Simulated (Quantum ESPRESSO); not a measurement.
# Bands by layer and vacuum level of the (001) face of hcp Y (6-atom slab), part 3 of 4

Aim: the bands that angle-resolved photoemission would see on the (001) face of hcp Y (6-atom slab), and the vacuum level.

Quantum ESPRESSO 7.5; DFT, PBEsol, plane waves, ultrasoft GBRV pseudopotentials, scalar-relativistic.

So far. Step 2 (The crystal that the slab is cut from): The run ends at a pressure of -2.06 GPa.

**4. Self-consistent run**

The self-consistent run comes first.

File scf.in:

```
&control
  calculation = 'scf'
  prefix = 'pes'
  outdir = './tmp'
  pseudo_dir = './pp'
  tprnfor = .true.
/
&system
  ibrav = 0
  nat = 6
  ntyp = 1
  ecutwfc = 40.0
  ecutrho = 200.0
  occupations = 'smearing'
  nbnd = 45
  smearing = 'fd'
  degauss = 0.00367
/
&electrons
  conv_thr = 3.6e-08
  mixing_beta = 0.3
  electron_maxstep = 120
  mixing_mode = 'local-TF'
/
ATOMIC_SPECIES
Y 88.9058 y_pbesol_v1.4.uspp.F.UPF
CELL_PARAMETERS angstrom
 3.647399950 0.000000000 0.000000000
 -1.823699970 3.158739540 0.000000000
 0.000000000 0.000000000 30.326500170
ATOMIC_POSITIONS crystal
Y 0.333333330 0.666666670 0.728215280
Y 0.666666670 0.333333330 0.639147880
Y 0.333333330 0.666666670 0.547240860
Y 0.666666670 0.333333330 0.452759140
Y 0.333333330 0.666666670 0.360852120
Y 0.666666670 0.333333330 0.271784720
K_POINTS automatic
12 12 1 0 0 0
```

On the command line:

```sh
$ OMP_NUM_THREADS=1 mpirun -n 4 pw.x -nk 4 -in scf.in > scf.out
```

The log of the run:

```text
[banner, memory and clock lines left out]
Program PWSCF v.7.5 starts

          URL

     Message from routine setup:
     using ibrav=0 with symmetry is DISCOURAGED, use correct ibrav instead

     G-vector sticks info

     bravais-lattice index     =            0
     lattice parameter (alat)  =       6.8926  a.u.
     unit-cell volume          =    2357.8496 (a.u.)^3
     number of atoms/cell      =            6
     number of atomic types    =            1
     number of electrons       =        66.00
     number of Kohn-Sham states=           45
     kinetic-energy cutoff     =      40.0000  Ry
     charge density cutoff     =     200.0000  Ry
     scf convergence threshold =      3.6E-08
     mixing beta               =       0.3000
     number of iterations used =            8  local-TF  mixing
     Exchange-correlation= SLA  PW   PSX  PSC
                           (   1   4  10   8   0   0   0)

     celldm(1)=   6.892587  celldm(2)=   0.000000  celldm(3)=   0.000000
     celldm(4)=   0.000000  celldm(5)=   0.000000  celldm(6)=   0.000000

     crystal axes: (cart. coord. in units of alat)
               a(1) = (   1.000000   0.000000   0.000000 )
               a(2) = (  -0.500000   0.866025   0.000000 )
               a(3) = (   0.000000   0.000000   8.314553 )

     reciprocal axes: (cart. coord. in units 2 pi/alat)
               b(1) = (  1.000000  0.577351 -0.000000 )
               b(2) = (  0.000000  1.154701  0.000000 )
               b(3) = (  0.000000 -0.000000  0.120271 )

     PseudoPot. # 1 for Y  read from file:
     ./pp/y_pbesol_v1.4.uspp.F.UPF
     Pseudo is Ultrasoft + core correction, Zval = 11.0
     Generated by new atomic code, or converted to UPF format
     Using radial grid of  885 points,  6 beta functions with:
                l(1) =   0
                l(2) =   0
                l(3) =   1
                l(4) =   1
                l(5) =   2
                l(6) =   2
     Q(r) pseudized with  8 coefficients,  rinner =    1.200   1.200   1.200
                                                       1.200   1.200

     atomic species   valence    mass     pseudopotential
     Y                11.00    88.90580     Y ( 1.00)

     12 Sym. Ops., with inversion, found

   Cartesian axes

     site n.     atom                  positions (alat units)
         1        Y      tau(   1) = (  -0.0000000   0.5773500   6.0547845  )
         2        Y      tau(   2) = (   0.5000000   0.2886750   5.3142289  )
         3        Y      tau(   3) = (  -0.0000000   0.5773500   4.5500631  )
         4        Y      tau(   4) = (   0.5000000   0.2886750   3.7644899  )
         5        Y      tau(   5) = (  -0.0000000   0.5773500   3.0003241  )
         6        Y      tau(   6) = (   0.5000000   0.2886750   2.2597685  )

     number of k points=    19  Fermi-Dirac smearing, width (Ry)=  0.0037
                       cart. coord. in units 2pi/alat
        k(    1) = (   0.0000000   0.0000000   0.0000000), wk =   0.0138889
        k(    2) = (   0.0000000   0.0962251   0.0000000), wk =   0.0833333
        k(    3) = (   0.0000000   0.1924502   0.0000000), wk =   0.0833333
        k(    4) = (   0.0000000   0.2886753   0.0000000), wk =   0.0833333
        k(    5) = (   0.0000000   0.3849004   0.0000000), wk =   0.0833333
        k(    6) = (   0.0000000   0.4811254   0.0000000), wk =   0.0833333
        k(    7) = (   0.0000000  -0.5773505   0.0000000), wk =   0.0416667
        k(    8) = (   0.0833333   0.1443376   0.0000000), wk =   0.0833333
        k(    9) = (   0.0833333   0.2405627   0.0000000), wk =   0.1666667
        k(   10) = (   0.0833333   0.3367878   0.0000000), wk =   0.1666667
        k(   11) = (   0.0833333   0.4330129   0.0000000), wk =   0.1666667
        k(   12) = (   0.0833333   0.5292380   0.0000000), wk =   0.1666667
        k(   13) = (   0.1666667   0.2886753   0.0000000), wk =   0.0833333
        k(   14) = (   0.1666667   0.3849004   0.0000000), wk =   0.1666667
        k(   15) = (   0.1666667   0.4811254   0.0000000), wk =   0.1666667
        k(   16) = (   0.1666667   0.5773505   0.0000000), wk =   0.0833333
        k(   17) = (   0.2500000   0.4330129   0.0000000), wk =   0.0833333
        k(   18) = (   0.2500000   0.5292380   0.0000000), wk =   0.1666667
        k(   19) = (   0.3333333   0.5773505   0.0000000), wk =   0.0277778

     Dense  grid:   112697 G-vectors     FFT dimensions: (  32,  32, 270)

     Smooth grid:    80439 G-vectors     FFT dimensions: (  27,  27, 240)

     Initial potential from superposition of free atoms

     starting charge      65.9753, renormalised to      66.0000

     negative rho (up, down):  3.897E-04 0.000E+00
     Starting wfcs are   78 randomized atomic wfcs

     per-process dynamical memory:   111.3 Mb

     Self-consistent Calculation

     iteration #  1     ecut=    40.00 Ry     beta= 0.30
     Davidson diagonalization with overlap
     ethr =  1.00E-02,  avg # of iterations =  2.0

     negative rho (up, down):  2.697E-06 0.000E+00

     total energy              =    -555.91611767 Ry
     estimated scf accuracy    <       2.90548299 Ry

     iteration #  2     ecut=    40.00 Ry     beta= 0.30
     Davidson diagonalization with overlap
     ethr =  4.40E-03,  avg # of iterations =  1.0

     total energy              =    -555.75725617 Ry
     estimated scf accuracy    <       1.74881880 Ry

     iteration #  3     ecut=    40.00 Ry     beta= 0.30
     Davidson diagonalization with overlap
     ethr =  2.65E-03,  avg # of iterations =  1.4

     total energy              =    -555.81815906 Ry
     estimated scf accuracy    <       0.15090323 Ry

     iteration #  4     ecut=    40.00 Ry     beta= 0.30
     Davidson diagonalization with overlap
     ethr =  2.29E-04,  avg # of iterations =  3.1

     total energy              =    -555.82714604 Ry
     estimated scf accuracy    <       0.33723654 Ry

     iteration #  5     ecut=    40.00 Ry     beta= 0.30
     Davidson diagonalization with overlap
     ethr =  2.29E-04,  avg # of iterations =  1.3

     total energy              =    -555.83215309 Ry
     estimated scf accuracy    <       0.10627078 Ry

     iteration #  6     ecut=    40.00 Ry     beta= 0.30
     Davidson diagonalization with overlap
     ethr =  1.61E-04,  avg # of iterations =  1.1

     total energy              =    -555.82560383 Ry
     estimated scf accuracy    <       0.28579674 Ry

     iteration #  7     ecut=    40.00 Ry     beta= 0.30
     Davidson diagonalization with overlap
     ethr =  1.61E-04,  avg # of iterations =  1.2

[...]
Davidson diagonalization with overlap
     ethr =  3.62E-06,  avg # of iterations =  2.1

     negative rho (up, down):  3.103E-03 0.000E+00

     total energy              =    -555.82162587 Ry
     estimated scf accuracy    <       0.00439796 Ry

     iteration # 14     ecut=    40.00 Ry     beta= 0.30
     Davidson diagonalization with overlap
     ethr =  3.62E-06,  avg # of iterations =  1.0

     negative rho (up, down):  5.379E-04 0.000E+00

     total energy              =    -555.82165718 Ry
     estimated scf accuracy    <       0.00011126 Ry

     iteration # 15     ecut=    40.00 Ry     beta= 0.30
     Davidson diagonalization with overlap
     ethr =  1.69E-07,  avg # of iterations =  3.6

     negative rho (up, down):  2.707E-04 0.000E+00

     total energy              =    -555.82168105 Ry
     estimated scf accuracy    <       0.00005880 Ry

     iteration # 16     ecut=    40.00 Ry     beta= 0.30
     Davidson diagonalization with overlap
     ethr =  8.91E-08,  avg # of iterations =  1.6

     negative rho (up, down):  1.522E-04 0.000E+00

     total energy              =    -555.82168400 Ry
     estimated scf accuracy    <       0.00003411 Ry

     iteration # 17     ecut=    40.00 Ry     beta= 0.30
     Davidson diagonalization with overlap
     ethr =  5.17E-08,  avg # of iterations =  1.8

     negative rho (up, down):  1.971E-04 0.000E+00

     total energy              =    -555.82168616 Ry
     estimated scf accuracy    <       0.00000410 Ry

     iteration # 18     ecut=    40.00 Ry     beta= 0.30
     Davidson diagonalization with overlap
     ethr =  6.22E-09,  avg # of iterations =  4.4

     negative rho (up, down):  2.156E-04 0.000E+00

     total energy              =    -555.82168671 Ry
     estimated scf accuracy    <       0.00000208 Ry

     iteration # 19     ecut=    40.00 Ry     beta= 0.30
     Davidson diagonalization with overlap
     ethr =  3.16E-09,  avg # of iterations =  1.3

     negative rho (up, down):  2.292E-04 0.000E+00

     total energy              =    -555.82168665 Ry
     estimated scf accuracy    <       0.00000094 Ry

     iteration # 20     ecut=    40.00 Ry     beta= 0.30
     Davidson diagonalization with overlap
     ethr =  1.42E-09,  avg # of iterations =  2.2

     negative rho (up, down):  2.311E-04 0.000E+00

     End of self-consistent calculation

          k = 0.0000 0.0000 0.0000 (  9937 PWs)   bands (ev):

   -39.0063 -39.0063 -38.6018 -38.5658 -38.3412 -38.3408 -19.1410 -19.1386
   -18.8345 -18.8027 -18.8027 -18.8027 -18.8027 -18.6075 -18.4339 -18.4339
   -18.3903 -18.3903 -18.3239 -18.2569 -18.1642 -18.1642 -18.1636 -18.1636
    -0.5787  -0.1990   0.3446   1.0191   1.6933   2.0263   4.1011   4.1230
     4.8438   4.9572   5.2737   5.4383   5.4383   5.4840   5.4841   5.6066
     5.6066   5.6229   5.6229   5.8129   5.9214

          k = 0.0000 0.0962 0.0000 (  9948 PWs)   bands (ev):

   -39.0039 -39.0039 -38.5988 -38.5639 -38.3390 -38.3387 -19.1351 -19.1331
   -18.8389 -18.8304 -18.8175 -18.8088 -18.8088 -18.6105 -18.4533 -18.4415
   -18.4263 -18.3954 -18.3124 -18.2617 -18.1874 -18.1851 -18.1696 -18.1689
    -0.4328  -0.0566   0.4816   1.1528   1.8276   2.1638   4.1031   4.1389
     4.6963   4.7637   5.0993   5.2952   5.3306   5.3681   5.5373   5.5404
     5.5983   5.7007   5.7554   5.7666   5.8653

          k = 0.0000 0.1925 0.0000 ( 10026 PWs)   bands (ev):

   -38.9974 -38.9974 -38.5904 -38.5587 -38.3330 -38.3328 -19.1195 -19.1186
   -18.9048 -18.9032 -18.8252 -18.8252 -18.8023 -18.6310 -18.5106 -18.4902
   -18.4617 -18.4094 -18.3014 -18.2805 -18.2505 -18.2349 -18.1845 -18.1835
    -0.0158   0.3471   0.8653   1.5204   2.1911   2.5333   4.0298   4.1197
     4.3525   4.3943   4.7711   4.8115   4.8613   5.1841   5.3832   5.6470
     5.7541   5.7861   5.8671   5.9115   5.9496

          k = 0.0000 0.2887 0.0000 ( 10048 PWs)   bands (ev):

   -38.9885 -38.9885 -38.5787 -38.5519 -38.3249 -38.3248 -19.1003 -19.1003
[...]
5.6391   5.7359   5.8701   5.9266   6.2005

          k = 0.0000 0.3849 0.0000 ( 10080 PWs)   bands (ev):

[...]
5.6570   5.6588   5.7016   5.8520   6.2992

          k = 0.0000 0.4811 0.0000 ( 10102 PWs)   bands (ev):

[...]
5.4962   5.7014   5.7481   5.9072   6.2901

          k = 0.0000-0.5774 0.0000 ( 10110 PWs)   bands (ev):

[...]
5.5178   5.7067   5.7407   6.0371   6.2760

          k = 0.0833 0.1443 0.0000 (  9999 PWs)   bands (ev):

[...]
5.7436   5.7449   5.8180   5.9036   5.9634

          k = 0.0833 0.2406 0.0000 ( 10037 PWs)   bands (ev):

[...]
5.6559   5.7474   5.9088   5.9772   6.1310

          k = 0.0833 0.3368 0.0000 ( 10080 PWs)   bands (ev):

[...]
5.6046   5.6345   5.8108   5.8746   6.2334

          k = 0.0833 0.4330 0.0000 ( 10098 PWs)   bands (ev):

[...]
5.5486   5.6012   5.6683   5.8457   6.2463

          k = 0.0833 0.5292 0.0000 ( 10093 PWs)   bands (ev):

[...]
5.4145   5.6107   5.6283   6.0733   6.3123

          k = 0.1667 0.2887 0.0000 ( 10079 PWs)   bands (ev):

[...]
5.5550   5.6197   5.8683   5.9272   6.1937

          k = 0.1667 0.3849 0.0000 ( 10101 PWs)   bands (ev):

[...]
5.4113   5.5882   5.6552   5.7141   6.1359

          k = 0.1667 0.4811 0.0000 ( 10097 PWs)   bands (ev):

[...]
5.2140   5.3658   5.4314   6.0220   6.2870

          k = 0.1667 0.5774 0.0000 ( 10089 PWs)   bands (ev):

[...]
5.1121   5.3298   5.3716   6.2159   6.4155

          k = 0.2500 0.4330 0.0000 ( 10099 PWs)   bands (ev):

[...]
5.0843   5.2485   5.3876   5.9424   6.2360

          k = 0.2500 0.5292 0.0000 ( 10098 PWs)   bands (ev):

[...]
-18.5889 -18.5662 -18.4157 -18.4038 -18.3366 -18.3273 -18.3195 -18.3069
     2.8795   2.9430   3.0735   3.1689   3.2370   3.4229   3.4713   3.6324
     3.7250   3.9105   4.0960   4.2533   4.3951   4.4871   4.5345   4.8580
     4.9114   5.0370   5.1572   6.2561   6.4847

          k = 0.3333 0.5774 0.0000 ( 10059 PWs)   bands (ev):

   -38.9661 -38.9661 -38.5421 -38.5421 -38.3045 -38.3045 -19.0792 -19.0792
   -19.0624 -19.0623 -19.0505 -19.0505 -18.7498 -18.7498 -18.7245 -18.6337
   -18.5787 -18.5787 -18.4083 -18.4032 -18.3544 -18.3544 -18.3143 -18.3143
     3.2507   3.2719   3.2719   3.3322   3.4493   3.4493   3.4708   3.5434
     3.5464   3.9024   3.9024   4.3647   4.3647   4.4931   4.4936   4.7169
     4.7169   4.9706   4.9706   6.3838   6.6197

     the Fermi energy is     3.9647 ev

!    total energy              =    -555.82168671 Ry
     estimated scf accuracy    <       0.00000001 Ry
     smearing contrib. (-TS)   =      -0.00863482 Ry
     internal energy E=F+TS    =    -555.81305190 Ry

     The total energy is F=E-TS. E is the sum of the following terms:
     one-electron contribution =   -2748.71175720 Ry
     hartree contribution      =    1377.11889249 Ry
     xc contribution           =    -162.84973890 Ry
     ewald contribution        =     978.62955171 Ry

     convergence has been achieved in  20 iterations

     negative rho (up, down):  2.311E-04 0.000E+00

     Forces acting on atoms (cartesian axes, Ry/au):

     atom    1 type  1   force =    -0.00000000    0.00000000    0.00030924
     atom    2 type  1   force =    -0.00000000   -0.00000000   -0.00028000
     atom    3 type  1   force =    -0.00000000   -0.00000000   -0.00621817
     atom    4 type  1   force =     0.00000000    0.00000000    0.00621817
     atom    5 type  1   force =    -0.00000000   -0.00000000    0.00028000
     atom    6 type  1   force =     0.00000000    0.00000000   -0.00030924

     Total force =     0.008814     Total SCF correction =     0.000292

     XML data file, charge density, pseudopotentials, collected wavefunctions

                                        0.00s GPU  (     377 calls)
```

Wall time 37 s (4 MPI ranks of AMD EPYC 9R45, shared host); 2.4 min of CPU time.

This step gave:

```
Fermi energy : 3.965 eV
```

**5. Planar potential and vacuum level**

pp.x writes the bare plus Hartree potential and average.x takes its planar mean, whose flat part in the vacuum is the vacuum level.

File pp.in:

```
&inputpp
  prefix = 'pes'
  outdir = './tmp'
  filplot = 'v.dat'
  plot_num = 11
/
```

File average.in:

```
1
v.dat
1.0
400
3
3.779
```

On the command line:

```sh
$ OMP_NUM_THREADS=1 pp.x -in pp.in > pp.out
$ OMP_NUM_THREADS=1 average.x < average.in > average.out
```

The log of the run:

```text
[banner, memory and clock lines left out]
Program POST-PROC v.7.5 starts

          URL

     ./tmp/pes.save/

     IMPORTANT: XC functional enforced from input :
     Exchange-correlation= PBESOL
                           (   1   4  10   8   0   0   0)
     Any further DFT definition will be discarded
     Please, verify this is what you really want

     G-vector sticks info

     negative rho (up, down):  2.311E-04 0.000E+00

     Calling punch_plot, plot_num =  11
     Writing data to file  v.dat
     Message from routine chdens:
     namelist plot not found or invalid, exiting
```

Run time: 2.5 s. Hardware: 1 MPI rank.

This step gave:

```
work function, upper face : 3.322 eV
work function, lower face : 3.322 eV
```

The planar mean, electrostatic potential oscillates, so the rows of the table below give means over windows of 2.77 Å about each position, cut where the curve ends. Its maxima inside the range that stand out by 2 % of the span (Å: eV): 9.6: 0.423, 12.4: 0.576, 15.2: 0.898, 18.0: 0.576, 20.7: 0.423. Its minima: 8.3: -20.2, 10.9: -19.6, 13.7: -19.9, 16.6: -19.9, 19.4: -19.6, 22.1: -20.2.

From the Fermi level. Planar mean, electrostatic potential against z; means over each step:

| z (Å) | planar mean, electrostatic potential (eV) |
| --- | --- |
| 1.39 | 3.32 |
| 4.16 | 3.29 |
| 6.93 | -3.45 |
| 9.70 | -8.05 |
| 12.47 | -7.47 |
| 15.24 | -6.87 |
| 18.01 | -7.45 |
| 20.78 | -8.09 |
| 23.55 | -2.24 |
| 26.32 | 3.30 |
| 29.09 | 3.32 |

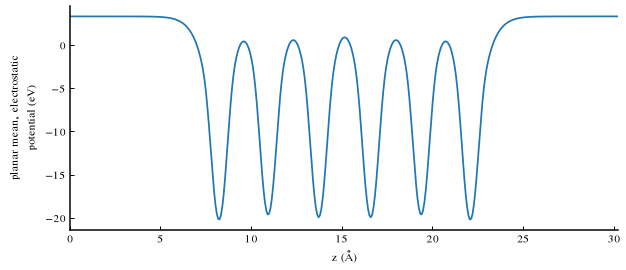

Planar mean, electrostatic potential, plotted against z.

[end of part 3 of 4]

[Logs are printed without paths, hosts, clocks, repeated set-up lines and the standing remarks that a program may print on its own settings, such as how far it seeks lower states.]

[Hosts, paths, dates, database ids (printed as entryN), source tags and the programs' standing remarks are cut or masked in the printed files.]

[Maps of the electrostatic potential energy from the unnamed code leave out the sawtooth potential of an applied field or a dipole correction, so their vacuum need not be flat; work functions include it.]
